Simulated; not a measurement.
# Li3PrSb2: from a guess to a relaxed structure, part 3 of 4

Where does this trial cell of Li3PrSb2 go when cell and atoms are let free?

DFT PBE, scalar-relativistic, plane waves, PAW; 4f electrons in the core of a trivalent norm-conserving potential. Earlier steps stand in the parts before.

### Step 4. Full relaxation

The end of the coarse run is made exact in the group found at a tolerance of 0.06 Å and reduced to its primitive cell.

Input file input.yaml:

```yaml
crystal:
  lattice:
    - [3.7057577723, 0.0, 0.0]
    - [0.0, 3.7057577723, 0.0]
    - [0.0, 0.0, 10.5074689747]
  atoms:
    - { symbol: Li, position: [0.0, 0.0, 0.7876922098] }
    - { symbol: Li, position: [0.0, 0.0, 0.2123077902] }
    - { symbol: Li, position: [0.0, 0.0, 0.5] }
    - { symbol: Pr, position: [0.5, 0.5, 0.0] }
    - { symbol: Sb, position: [0.5, 0.5, 0.3116384325] }
    - { symbol: Sb, position: [0.5, 0.5, 0.6883615675] }
basis:
  ecutwfc: 660
kpoints:
  mp_grid: { grid: [10, 10, 4] }
hamiltonian:
  xc: pbe
  pseudopotentials:
    kind: paw
    paw: { Pr: "pseudopotentials/pbe/nc/lanthanide_3plus/Pr.nc.paw" }
scf:
  occupations: { method: gaussian, width: 0.1 }
output:
  forces: true
  stress: true
  eigenvalues: true
relax:
  adjacent_minimum: "off"
  f_tol: 0.01
  max_steps: 80
  cell: { stress_tol: 0.05 }
```

Run with:

```
$ dft run input.yaml --threads 1 --pin off --max-ram 2560MiB --backend cpu --events-out ev --progress --plain --runs-dir out
```

The program printed:

```text
Warning: RAYON_NUM_THREADS=1 ignored (pool sized by the plan → 1); use --threads N
Pr: read from a norm-conserving record beside PAW files; such a site has no one-centre terms, and under a hybrid no exact exchange with its core (scaled_semilocal), whatever hamiltonian.pseudopotentials.frozen_core_exchange says
Engine: dft, aarch64-unknown-linux-gnu
Pseudopotentials: kind: paw
Pseudopotential: Li, paw, valence charge 3, recommended cutoff 420 eV (normal), Li.paw
Pseudopotential: Pr, nc, valence charge 11, recommended cutoff 653.07327 eV (normal), <dir>
Pseudopotential: Sb, paw, valence charge 15, recommended cutoff 420 eV (normal), Sb.paw
Functional definition: PBE
  parameter kappa = 0.804
  parameter beta = 0.06672455060314922
  exchange = pbe_x(kappa = kappa, mu = beta*pi^2/3)
  correlation = pbe_c(beta = beta)
Crystal: 6 atoms, lattice volume = 144.295 Å³
Basis set: ecut = 660 eV, 5549 PW (Γ), exchange–correlation on 64×64×180 points (8 copies of the dense FFT grid, shifted against one another)
Bands: 31, of which v1, the nominal top of the filled ones, is band 25 counted from 1 (24 counted from 0)
Symmetry: 16 space group operations
Space group: P4/mmm (ITA 123), of the structure as read, at distance tolerance 5.2e-5 Å
k-points: 63 of 400
Non-local potential: Li, projectors of the file, l = 0: 3, l = 1: 2, l = 2: 1
Non-local potential: Pr, projectors of the file, l = 0: 2, l = 1: 2, l = 2: 2, l = 3: 1
Non-local potential: Sb, projectors of the file, l = 0: 2, l = 1: 2, l = 2: 2, l = 3: 2
PAW form: soft (Blöchl's): semilocal exchange-correlation on the pseudo side does not see the compensation charge
PAW one-centre angular grid: Li, 110 points (default); XC on 64 Gauss nodes
PAW one-centre angular grid: Sb, 590 points (default); XC on 64 Gauss nodes
Initial density: superposition of atomic densities (chi_scale 0.1, normalization cell, long waves kept (reshape's long-wave potential 0.73 eV rms))
Initial wavefunctions: pseudopotential atomic-orbital guess
Functional: x = pbe(κ = 0.804, μ = 0.2195149727645171), c = pbe(β = 0.06672455060314922)
SCF iter   1: F=—  HF=-14598.691894 eV  |F-HF|=—  |Δ(HF+E_count)|=         —  Δρ=8.04e-2  dr2=1.47e2  ethr=3.10e-3  ⟨swp⟩=7.5  Hψ=9510  notcnv=0
preconditioner: auto → Kerker (q_TF=auto, 2.287 Å⁻¹)  [metal: Δε(μ)=0.021 eV  Ē_g=4.876 eV  σ=0.100 eV  W_gap=0.12  n_scr=26 (ndim 8)  ℏωp=12.4 eV  f_vac=0.000  D(μ)=2.85/eV (n_scr^D=18)]
SCF iter   2: F=—  HF=-14589.924852 eV  |F-HF|=—  |Δ(HF+E_count)|=    8.77e0  Δρ=3.30e-2  dr2=3.08e1  ethr=3.10e-3  ⟨swp⟩=4.0  Hψ=4408  notcnv=0  defer=54
SCF iter   3: F=—  HF=-14587.763088 eV  |F-HF|=—  |Δ(HF+E_count)|=    2.16e0  Δρ=1.14e-2  dr2=2.01e0  ethr=3.10e-3  ⟨swp⟩=3.5  Hψ=3441  notcnv=0  defer=75
SCF iter   4: F=—  HF=-14587.492950 eV  |F-HF|=—  |Δ(HF+E_count)|=   2.70e-1  Δρ=4.57e-3  dr2=2.32e-1  ethr=3.10e-3  ⟨swp⟩=2.8  Hψ=2776  notcnv=0  defer=73
SCF iter   5: F=—  HF=-14587.445856 eV  |F-HF|=—  |Δ(HF+E_count)|=   4.71e-2  Δρ=1.64e-3  dr2=6.24e-3  ethr=4.63e-4  ⟨swp⟩=2.9  Hψ=2747  notcnv=0  defer=75
SCF iter   6: F=—  HF=-14587.445595 eV  |F-HF|=—  |Δ(HF+E_count)|=   2.61e-4  Δρ=6.46e-4  dr2=1.50e-3  ethr=1.25e-5  ⟨swp⟩=2.1  Hψ=2952  notcnv=0  defer=75
SCF iter   7: F=—  HF=-14587.445353 eV  |F-HF|=—  |Δ(HF+E_count)|=   2.42e-4  Δρ=1.98e-4  dr2=9.36e-5  ethr=3.00e-6  ⟨swp⟩=2.0  Hψ=2852  notcnv=0  defer=75
SCF iter   8: F=—  HF=-14587.445381 eV  |F-HF|=—  |Δ(HF+E_count)|=   2.77e-5  Δρ=4.79e-5  dr2=1.59e-5  ethr=1.87e-7  ⟨swp⟩=2.7  Hψ=3513  notcnv=0  defer=75
SCF iter   9: F=—  HF=-14587.445380 eV  |F-HF|=—  |Δ(HF+E_count)|=   9.00e-7  Δρ=1.04e-5  dr2=2.67e-7  ethr=3.18e-8  ⟨swp⟩=1.9  Hψ=2033  notcnv=0  defer=75
SCF iter  10: F=-14587.445380 eV  HF=-14587.445380 eV  |F-HF|=1.37e-8  |Δ(HF+E_count)|=   3.14e-8  Δρ=3.22e-6  dr2=3.10e-8  ethr=2.00e-10  ⟨swp⟩=12.4  Hψ=11272  notcnv=0
SCF 1 converged in 10 iterations: F = -14587.445380 eV  dr2 = 3.10e-8
relax step   1: F+E_penalty+E_count = -14587.44537985 eV  Δ(F+E_penalty+E_count) = +0.000e0 eV  max|allowed force component| = 1.265e-1 eV/Å  Δτ_max = 0.0000 Å  P = -0.124 GPa  Ω = 144.295 Å³  (10 SCF iters, dr2 threshold 1.00e-7 eV, accepted)
Crystal: 6 atoms, lattice volume = 142.122 Å³
Basis set: ecut = 660 eV, 5453 PW (Γ), exchange–correlation on 64×64×180 points (8 copies of the dense FFT grid, shifted against one another)
Initial density: handed on by an earlier stage of this run
Initial wavefunctions: those handed on with the density
iter 1 solved again at ethr=1.22e-3 eV; its pass at ethr=3.10e-3 eV (dr2=6.11e-1 eV) is discarded
SCF iter   1: F=—  HF=-14587.526504 eV  |F-HF|=—  |Δ(HF+E_count)|=         —  Δρ=5.57e-3  dr2=6.13e-1  ethr=1.22e-3  ⟨swp⟩=1.0  Hψ=11208  notcnv=0
preconditioner: auto → Kerker (q_TF=auto, 2.292 Å⁻¹)  [metal: Δε(μ)=0.020 eV  Ē_g=5.436 eV  σ=0.100 eV  W_gap=0.11  n_scr=26 (ndim 8)  ℏωp=12.5 eV  f_vac=0.000  D(μ)=2.99/eV (n_scr^D=18)]
SCF iter   2: F=—  HF=-14587.490667 eV  |F-HF|=—  |Δ(HF+E_count)|=   3.58e-2  Δρ=2.82e-3  dr2=1.64e-1  ethr=1.22e-3  ⟨swp⟩=1.0  Hψ=1953  notcnv=0
SCF iter   3: F=—  HF=-14587.477934 eV  |F-HF|=—  |Δ(HF+E_count)|=   1.27e-2  Δρ=7.70e-4  dr2=2.78e-3  ethr=3.28e-4  ⟨swp⟩=1.1  Hψ=2062  notcnv=0  defer=1
SCF iter   4: F=—  HF=-14587.477501 eV  |F-HF|=—  |Δ(HF+E_count)|=   4.33e-4  Δρ=2.58e-4  dr2=5.69e-4  ethr=5.55e-6  ⟨swp⟩=2.0  Hψ=2601  notcnv=0  defer=1
SCF iter   5: F=—  HF=-14587.477456 eV  |F-HF|=—  |Δ(HF+E_count)|=   4.50e-5  Δρ=1.01e-4  dr2=7.37e-5  ethr=1.14e-6  ⟨swp⟩=2.5  Hψ=3095  notcnv=0  defer=1
SCF iter   6: F=—  HF=-14587.477449 eV  |F-HF|=—  |Δ(HF+E_count)|=   7.26e-6  Δρ=3.82e-5  dr2=1.05e-5  ethr=1.47e-7  ⟨swp⟩=2.0  Hψ=2094  notcnv=0  defer=1
SCF iter   7: F=—  HF=-14587.477448 eV  |F-HF|=—  |Δ(HF+E_count)|=   1.21e-6  Δρ=1.16e-5  dr2=7.95e-7  ethr=2.09e-8  ⟨swp⟩=1.9  Hψ=2078  notcnv=0  defer=1
SCF iter   8: F=-14587.477447 eV  HF=-14587.477447 eV  |F-HF|=2.39e-8  |Δ(HF+E_count)|=   1.08e-7  Δρ=4.00e-6  dr2=4.31e-8  ethr=1.20e-9  ⟨swp⟩=8.2  Hψ=8174  notcnv=0
SCF 2 converged in 8 iterations: F = -14587.477447 eV  dr2 = 4.31e-8
relax step   2: F+E_penalty+E_count = -14587.47744740 eV  Δ(F+E_penalty+E_count) = -3.207e-2 eV  max|allowed force component| = 3.226e-2 eV/Å  Δτ_max = 0.0547 Å  P = -0.251 GPa  Ω = 142.122 Å³  energy of the carried Pulay correction = +2.979e-5 eV  (8 SCF iters, dr2 threshold 6.00e-7 eV, accepted)
Crystal: 6 atoms, lattice volume = 139.491 Å³
Basis set: ecut = 660 eV, 5357 PW (Γ), exchange–correlation on 64×64×180 points (8 copies of the dense FFT grid, shifted against one another)
iter 1 solved again at ethr=1.07e-3 eV; its pass at ethr=3.10e-3 eV (dr2=5.35e-1 eV) is discarded
SCF iter   1: F=—  HF=-14587.525641 eV  |F-HF|=—  |Δ(HF+E_count)|=         —  Δρ=5.34e-3  dr2=5.35e-1  ethr=1.07e-3  ⟨swp⟩=1.0  Hψ=11103  notcnv=0
preconditioner: auto → Kerker (q_TF=auto, 2.299 Å⁻¹)  [metal: Δε(μ)=0.010 eV  Ē_g=5.513 eV  σ=0.100 eV  W_gap=0.06  n_scr=26 (ndim 8)  ℏωp=12.6 eV  f_vac=0.000  D(μ)=2.52/eV (n_scr^D=10)]
SCF iter   2: F=—  HF=-14587.492709 eV  |F-HF|=—  |Δ(HF+E_count)|=   3.29e-2  Δρ=2.78e-3  dr2=1.62e-1  ethr=1.07e-3  ⟨swp⟩=1.0  Hψ=1953  notcnv=0
SCF iter   3: F=—  HF=-14587.479565 eV  |F-HF|=—  |Δ(HF+E_count)|=   1.31e-2  Δρ=7.68e-4  dr2=2.20e-3  ethr=3.24e-4  ⟨swp⟩=1.1  Hψ=2052  notcnv=0
SCF iter   4: F=—  HF=-14587.479201 eV  |F-HF|=—  |Δ(HF+E_count)|=   3.64e-4  Δρ=2.93e-4  dr2=1.45e-3  ethr=4.39e-6  ⟨swp⟩=2.0  Hψ=2674  notcnv=0
SCF iter   5: F=—  HF=-14587.479048 eV  |F-HF|=—  |Δ(HF+E_count)|=   1.53e-4  Δρ=1.06e-4  dr2=1.11e-4  ethr=2.89e-6  ⟨swp⟩=1.3  Hψ=1936  notcnv=0
SCF iter   6: F=—  HF=-14587.479086 eV  |F-HF|=—  |Δ(HF+E_count)|=   3.78e-5  Δρ=4.93e-5  dr2=3.00e-5  ethr=2.23e-7  ⟨swp⟩=2.0  Hψ=2217  notcnv=0
SCF iter   7: F=—  HF=-14587.479083 eV  |F-HF|=—  |Δ(HF+E_count)|=   2.88e-6  Δρ=1.27e-5  dr2=7.73e-7  ethr=6.00e-8  ⟨swp⟩=1.1  Hψ=1910  notcnv=0
SCF iter   8: F=-14587.479083 eV  HF=-14587.479083 eV  |F-HF|=1.35e-8  |Δ(HF+E_count)|=   1.44e-7  Δρ=3.40e-6  dr2=3.20e-8  ethr=9.14e-10  ⟨swp⟩=8.4  Hψ=8158  notcnv=0
SCF 3 converged in 8 iterations: F = -14587.479083 eV  dr2 = 3.20e-8
relax step   3: F+E_penalty+E_count = -14587.47908295 eV  Δ(F+E_penalty+E_count) = -1.636e-3 eV  max|allowed force component| = 8.026e-2 eV/Å  Δτ_max = 0.0690 Å  P = +0.387 GPa  Ω = 139.491 Å³  energy of the carried Pulay correction = +6.646e-5 eV  (8 SCF iters, dr2 threshold 4.57e-7 eV, accepted)
Crystal: 6 atoms, lattice volume = 140.599 Å³
Basis set: ecut = 660 eV, 5413 PW (Γ), exchange–correlation on 64×64×180 points (8 copies of the dense FFT grid, shifted against one another)
iter 1 solved again at ethr=1.82e-4 eV; its pass at ethr=3.10e-3 eV (dr2=9.09e-2 eV) is discarded
SCF iter   1: F=—  HF=-14587.490015 eV  |F-HF|=—  |Δ(HF+E_count)|=         —  Δρ=2.37e-3  dr2=9.15e-2  ethr=1.82e-4  ⟨swp⟩=1.0  Hψ=9764  notcnv=0
preconditioner: auto → Kerker (q_TF=auto, 2.296 Å⁻¹)  [metal: Δε(μ)=0.012 eV  Ē_g=5.612 eV  σ=0.100 eV  W_gap=0.07  n_scr=26 (ndim 8)  ℏωp=12.5 eV  f_vac=0.000  D(μ)=3.98/eV (n_scr^D=26)]
SCF iter   2: F=—  HF=-14587.484568 eV  |F-HF|=—  |Δ(HF+E_count)|=   5.45e-3  Δρ=1.10e-3  dr2=1.91e-2  ethr=1.82e-4  ⟨swp⟩=1.0  Hψ=1953  notcnv=0
SCF iter   3: F=—  HF=-14587.483090 eV  |F-HF|=—  |Δ(HF+E_count)|=   1.48e-3  Δρ=2.93e-4  dr2=7.02e-4  ethr=3.82e-5  ⟨swp⟩=1.0  Hψ=1956  notcnv=0
SCF iter   4: F=—  HF=-14587.482999 eV  |F-HF|=—  |Δ(HF+E_count)|=   9.16e-5  Δρ=1.05e-4  dr2=5.92e-5  ethr=1.40e-6  ⟨swp⟩=1.7  Hψ=2054  notcnv=0
SCF iter   5: F=—  HF=-14587.483036 eV  |F-HF|=—  |Δ(HF+E_count)|=   3.72e-5  Δρ=3.87e-5  dr2=7.53e-6  ethr=1.18e-7  ⟨swp⟩=2.4  Hψ=2875  notcnv=0
SCF iter   6: F=—  HF=-14587.483035 eV  |F-HF|=—  |Δ(HF+E_count)|=   1.05e-6  Δρ=1.02e-5  dr2=6.55e-7  ethr=1.51e-8  ⟨swp⟩=2.0  Hψ=2300  notcnv=0
SCF iter   7: F=-14587.483035 eV  HF=-14587.483035 eV  |F-HF|=2.23e-8  |Δ(HF+E_count)|=   1.18e-7  Δρ=4.32e-6  dr2=4.25e-8  ethr=9.54e-10  ⟨swp⟩=6.6  Hψ=7740  notcnv=0
SCF 4 converged in 7 iterations: F = -14587.483035 eV  dr2 = 4.25e-8
relax step   4: F+E_penalty+E_count = -14587.48303458 eV  Δ(F+E_penalty+E_count) = -3.952e-3 eV  max|allowed force component| = 3.509e-3 eV/Å  Δτ_max = 0.0304 Å  P = +0.028 GPa  Ω = 140.599 Å³  energy of the carried Pulay correction = +5.093e-5 eV  (7 SCF iters, dr2 threshold 4.77e-7 eV, accepted)
Crystal: 6 atoms, lattice volume = 140.652 Å³
Basis set: ecut = 660 eV, 5421 PW (Γ), exchange–correlation on 64×64×180 points (8 copies of the dense FFT grid, shifted against one another)
iter 1 solved again at ethr=1.17e-7 eV; its pass at ethr=3.10e-3 eV (dr2=5.83e-5 eV) is discarded
SCF iter   1: F=—  HF=-14587.483030 eV  |F-HF|=—  |Δ(HF+E_count)|=         —  Δρ=7.89e-5  dr2=5.72e-5  ethr=1.17e-7  ⟨swp⟩=3.0  Hψ=10633  notcnv=0
preconditioner: auto → Kerker (q_TF=auto, 2.296 Å⁻¹)  [metal: Δε(μ)=0.008 eV  Ē_g=5.566 eV  σ=0.100 eV  W_gap=0.05  n_scr=26 (ndim 8)  ℏωp=12.5 eV  f_vac=0.000  D(μ)=3.56/eV (n_scr^D=26)]
SCF iter   2: F=—  HF=-14587.483036 eV  |F-HF|=—  |Δ(HF+E_count)|=   5.45e-6  Δρ=4.42e-5  dr2=1.47e-5  ethr=1.14e-7  ⟨swp⟩=1.0  Hψ=1953  notcnv=0
SCF iter   3: F=—  HF=-14587.483032 eV  |F-HF|=—  |Δ(HF+E_count)|=   3.70e-6  Δρ=1.11e-5  dr2=4.17e-7  ethr=2.94e-8  ⟨swp⟩=1.1  Hψ=1962  notcnv=0
SCF iter   4: F=—  HF=-14587.483068 eV  |F-HF|=—  |Δ(HF+E_count)|=   3.58e-5  Δρ=2.95e-6  dr2=1.40e-8  ethr=8.34e-10  ⟨swp⟩=2.0  Hψ=2711  notcnv=0
SCF iter   5: F=-14587.483068 eV  HF=-14587.483068 eV  |F-HF|=8.31e-10  |Δ(HF+E_count)|=   1.09e-9  Δρ=1.09e-6  dr2=2.89e-9  ethr=2.06e-11  ⟨swp⟩=4.6  Hψ=6869  notcnv=0
SCF 5 converged in 5 iterations: F = -14587.483068 eV  dr2 = 2.89e-9
relax step   5: F+E_penalty+E_count = -14587.48306761 eV  Δ(F+E_penalty+E_count) = -3.303e-5 eV  max|allowed force component| = 1.012e-3 eV/Å  Δτ_max = 0.0011 Å  P = +0.006 GPa  Ω = 140.652 Å³  energy of the carried Pulay correction = +5.020e-5 eV  (5 SCF iters, dr2 threshold 1.03e-8 eV, accepted)
Basis set: ecut = 660 eV, 5421 PW (Γ), exchange–correlation on 64×64×192 points (8 copies of the dense FFT grid, shifted against one another)
Initial wavefunctions: pseudopotential atomic-orbital guess (no wavefunctions were taken with the density)
iter 1 solved again at ethr=3.95e-7 eV; its pass at ethr=3.10e-3 eV (dr2=1.97e-4 eV) is discarded
SCF iter   1: F=—  HF=-14587.482935 eV  |F-HF|=—  |Δ(HF+E_count)|=         —  Δρ=2.53e-5  dr2=2.44e-8  ethr=3.95e-7  ⟨swp⟩=3.0  Hψ=13575  notcnv=0
eigensolver tolerance schedule: the retry pair's looser diagonalisation over-reported the residual by 8079.50 of it (diagonalisation noise at an unbounded share of the residual, at the tolerance the schedule requests for it); recorded, not acted on — ethr = c·dr2/N_el stays at c = 1.0e-1
preconditioner: auto → Kerker (q_TF=auto, 2.296 Å⁻¹)  [metal: Δε(μ)=0.006 eV  Ē_g=5.567 eV  σ=0.100 eV  W_gap=0.04  n_scr=26 (ndim 8)  ℏωp=12.5 eV  f_vac=0.000  D(μ)=3.57/eV (n_scr^D=26)]
SCF iter   2: F=—  HF=-14587.483010 eV  |F-HF|=—  |Δ(HF+E_count)|=   7.44e-5  Δρ=1.28e-5  dr2=6.94e-9  ethr=4.88e-11  ⟨swp⟩=3.1  Hψ=4844  notcnv=0
SCF iter   3: F=—  HF=-14587.483012 eV  |F-HF|=—  |Δ(HF+E_count)|=   2.25e-6  Δρ=3.64e-6  dr2=1.28e-9  ethr=1.39e-11  ⟨swp⟩=2.0  Hψ=3532  notcnv=0
SCF iter   4: F=—  HF=-14587.483012 eV  |F-HF|=—  |Δ(HF+E_count)|=   1.88e-7  Δρ=3.20e-7  dr2=3.15e-10  ethr=2.56e-12  ⟨swp⟩=2.0  Hψ=3533  notcnv=0
SCF iter   5: F=-14587.483012 eV  HF=-14587.483012 eV  |F-HF|=2.00e-11  |Δ(HF+E_count)|=  1.13e-10  Δρ=9.58e-8  dr2=2.88e-11  ethr=1.00e-12  ⟨swp⟩=3.5  Hψ=8782  notcnv=0
SCF 6 converged in 5 iterations: F = -14587.483012 eV  dr2 = 2.88e-11
relax step   6: F+E_penalty+E_count = -14587.48301218 eV  Δ(F+E_penalty+E_count) = +5.543e-5 eV  max|allowed force component| = 9.921e-4 eV/Å  Δτ_max = 0.0000 Å  P = +0.006 GPa  Ω = 140.652 Å³  stress off target by 1.75e-2 GPa  SCF on the basis re-selected at this cell (its energy is not comparable with the rows above)  (5 SCF iters)
basis re-selected at this cell: Δ(F+E_penalty+E_count) = +5.543e-5 eV, ΔP = +0.000 GPa vs the last step (what re-selecting the basis moved, of the pressure what is left beyond the Pulay correction that the steps carried, after the strain that the cell walked since its last selection, with what the two solves' SCF thresholds leave and, on support functions, any second-order correction that the steps lacked; it is no measure of the basis error at this ecutwfc). The dense FFT grid was sized anew with the basis: this SCF ran on 32×32×96 points, the steps before it on 32×32×90, so part of this shift can come from that change (see relax.cell in the input reference). This SCF's stress stands 1.75e-2 GPa from its target on what of the cell is left free (relax.cell.stress_tol is 5.00e-2 GPa) and its largest allowed force component is 9.92e-4 eV/Å (relax.f_tol is 1.00e-2 eV/Å): within both
SCF converged after 5 iterations
Free energy (F): -14587.483012 eV
Harris-Foulkes:  -14587.483012 eV  (|F-HF|=2.00e-11)
Internal energy: -14587.465149 eV  (E = F + TS)
E sigma→0 (E₀):  -14587.474080 eV
Entropy (-TS):   -0.017864 eV (-2.977 meV/atom)
Fermi energy:    7.625416 eV
--- Per-component energies (eV) ---
  E_band       = -711.389627
  E_kinetic    = 712.775844
  E_local      = -4393.222629  (includes V_loc(G=0)·N_el)
  E_nonlocal   = 687.131143
  E_hartree    = 1858.644723
  E_xc         = -541.841614
  E_vxc        = -407.728443  (∫ρ·V_xc dr)
  E_paw        = -9214.071224  (= ΣΔE_a)
  E_vpaw       = -1027.634703  (= ΣTr[D̂ρ^β])
  E_aug_tail   = -0.000151  (compensation charges beyond the density's cutoff)
  E_ewald      = -3696.881242
  E_smearing   = -0.017864  (= −TS)
  E_closure    = 0.000000  (closes the sum)
  Σ components = -14587.483012   (vs F -14587.483012, Δ=0.00e0)
--- Forces (eV/Å), atoms counted from 1 ---
  atom   1  Li     0.00000000     0.00000000     0.00036956
  atom   2  Li    -0.00000000     0.00000000    -0.00036956
  atom   3  Li    -0.00000000    -0.00000000     0.00000000
  atom   4  Pr    -0.00000000     0.00000000     0.00000000
  atom   5  Sb     0.00000000     0.00000000     0.00099208
  atom   6  Sb    -0.00000000     0.00000000    -0.00099208
  max |Σ_I F_I| component: 1.89e-28 eV/Å
--- Stress (GPa, compression-positive) ---
        0.000625       0.000000      -0.000000
        0.000000       0.000625      -0.000000
       -0.000000      -0.000000       0.017475
  P = ⅓ Tr σ = 0.0062 GPa (0.062 kbar)
--- Band table (eV; the first three rows and the last of 63) ---
  k-point 0: bands = ["-39.3708", "-38.4758", "-38.4758", "-28.8263", "-21.0726", "-21.0725", "-21.0561", "-21.0560", "-20.9790", "-20.9790", "-20.9777", "-20.9777", "-20.9688", "-20.9639", "-10.8236", "-10.4088", "-10.4088", "-2.6500", "-2.2562", "3.4845", "5.6210", "5.7253", "7.3516", "8.5298", "8.5298", "8.6194", "8.6194", "9.5054", "11.0972", "11.2343", "11.2343"]
  k-point 1: bands = ["-39.3708", "-38.4758", "-38.4758", "-28.8263", "-21.0726", "-21.0725", "-21.0561", "-21.0560", "-20.9790", "-20.9790", "-20.9777", "-20.9777", "-20.9690", "-20.9636", "-10.8236", "-10.4088", "-10.4088", "-2.6182", "-2.2968", "3.6860", "4.9776", "6.1139", "7.3516", "8.4056", "8.4056", "8.7793", "8.7793", "9.6609", "11.1265", "11.1265", "11.1584"]
  k-point 2: bands = ["-39.3708", "-38.4758", "-38.4758", "-28.8263", "-21.0726", "-21.0725", "-21.0561", "-21.0560", "-20.9790", "-20.9790", "-20.9777", "-20.9777", "-20.9692", "-20.9634", "-10.8236", "-10.4088", "-10.4088", "-2.5760", "-2.3478", "4.1584", "4.3194", "6.2484", "7.3517", "8.3467", "8.3467", "8.8766", "8.8766", "9.8138", "11.0227", "11.0227", "11.2461"]
  k-point 62: bands = ["-39.3693", "-38.4739", "-38.4738", "-28.7070", "-21.0754", "-21.0753", "-21.0205", "-21.0204", "-20.9881", "-20.9881", "-20.9865", "-20.9865", "-20.9502", "-20.9443", "-11.0328", "-11.0328", "-10.6431", "-0.0027", "0.1997", "4.2225", "4.2225", "4.7406", "4.7406", "6.1489", "6.9571", "7.4770", "7.8803", "7.8803", "9.2149", "9.3606", "11.1363"]
--- Relaxed structure (5 steps of the walk, 5 accepted, 1 SCFs on fresh bases) ---
  F+E_penalty+E_count = -14587.48301218 eV   max|allowed force component| = 9.921e-4 eV/Å   (the final SCF, on the basis selected at the relaxed cell)
  cell:  # Å, volume = 140.6518 Å³
    - [3.6107636741790587, -1.3607138008189216e-34, 0.0]
    - [-1.3607138008189216e-34, 3.6107636741790587, 0.0]
    - [0.0, 0.0, 10.78815552368925]
  atoms:
    - { symbol: Li, position: [-9.575438632838276e-36, -3.2651230673812485e-36, 0.7942574979798626] }
    - { symbol: Li, position: [5.752030274143127e-37, -3.265123067381249e-36, 0.20574250202013755] }
    - { symbol: Li, position: [7.102065614956725e-35, -6.919354065072179e-36, 0.5] }
    - { symbol: Pr, position: [0.49999999999999994, 0.49999999999999994, -8.598662652062535e-22] }
    - { symbol: Sb, position: [0.49999999999999994, 0.49999999999999994, 0.31581546104381525] }
    - { symbol: Sb, position: [0.49999999999999994, 0.49999999999999994, 0.6841845389561849] }
```

Wall time 2.3 min (1 thread of Arm Neoverse V2, shared host); peak memory 0.7 GiB.

The steps of the relaxation:

```
step  E - E(step 1) (eV/cell)  largest force component (eV/Å)  pressure (GPa)  volume (Å³)
   1                   0.0000                          0.1265           -0.12       144.30
   2                  -0.0321                          0.0323           -0.25       142.12
   3                  -0.0337                          0.0803            0.39       139.49
   4                  -0.0377                          0.0035            0.03       140.60
   5                  -0.0377                          0.0010            0.01       140.65
   6                  -0.0376                          0.0010            0.01       140.65
```

Step 1 is the start. Step 6 repeats the geometry before it on a plane-wave basis chosen anew for that cell, so its energy need not be comparable with the rows above.

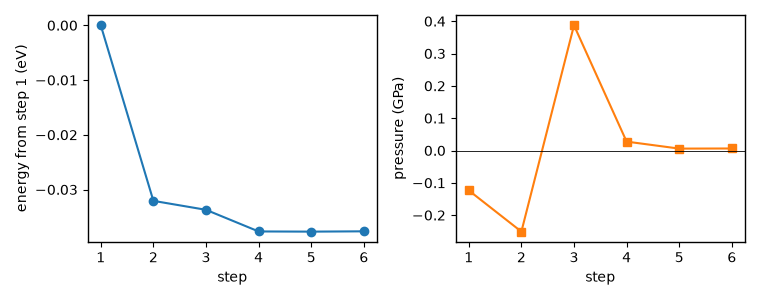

Energy and pressure along the relaxation.

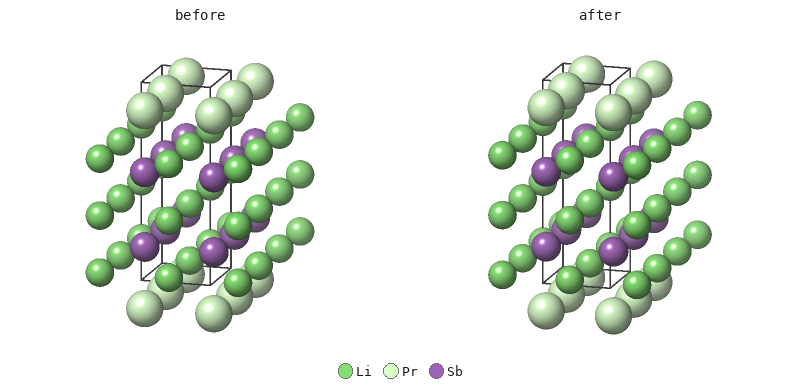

Before and after, at one scale.

|  | before | after | change |
| --- | --- | --- | --- |
| a (Å) | 3.706 | 3.611 | -2.6 % |
| b (Å) | 3.706 | 3.611 | -2.6 % |
| c (Å) | 10.507 | 10.788 | +2.7 % |
| volume (Å³/atom) | 24.05 | 23.44 | -2.5 % |
| shortest distance (Å) | 2.821 | 2.816 | -0.2 % |
| space group (0.01 Å) | P4/mmm | P4/mmm | same |

The run keeps the 16 symmetry operations of the start, so it could not have lowered the symmetry.

(Part 3 of 4 ends here.)
